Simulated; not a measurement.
# Free energy of HfN against volume

HfN in the cubic space group Fm3̄m. Phonons at six volumes (LDA) give the vibrational free energy that is added to the static energy. Triangles mark the minima; the curves are shifted so that they don't overlap.

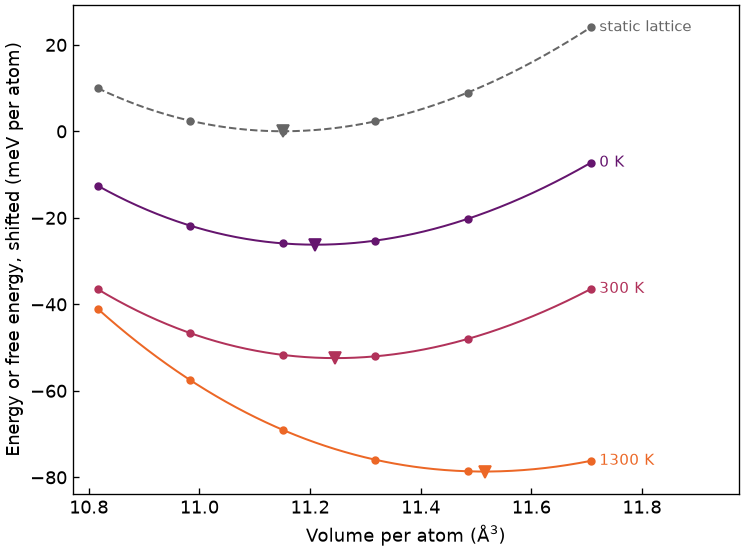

Zero-point vibrations alone move the best volume from 11.15 to 11.21 Å³ per atom, by 0.52 %. At 1300 K the minimum lies at 11.52 Å³, 2.7 % above that at 0 K. Where phonons soften on expansion, a larger volume gains entropy, and with temperature that outweighs the elastic cost.

Unless a measurement is named, the values are calculated.

Cost of the run (DFPT phonons, LDA, HfN, 2 atoms, k-mesh 16×16×16, cutoff 420 eV, q-mesh 4×4×4): 3.7 min of wall time on 8 threads of Arm Neoverse V2, shared host.
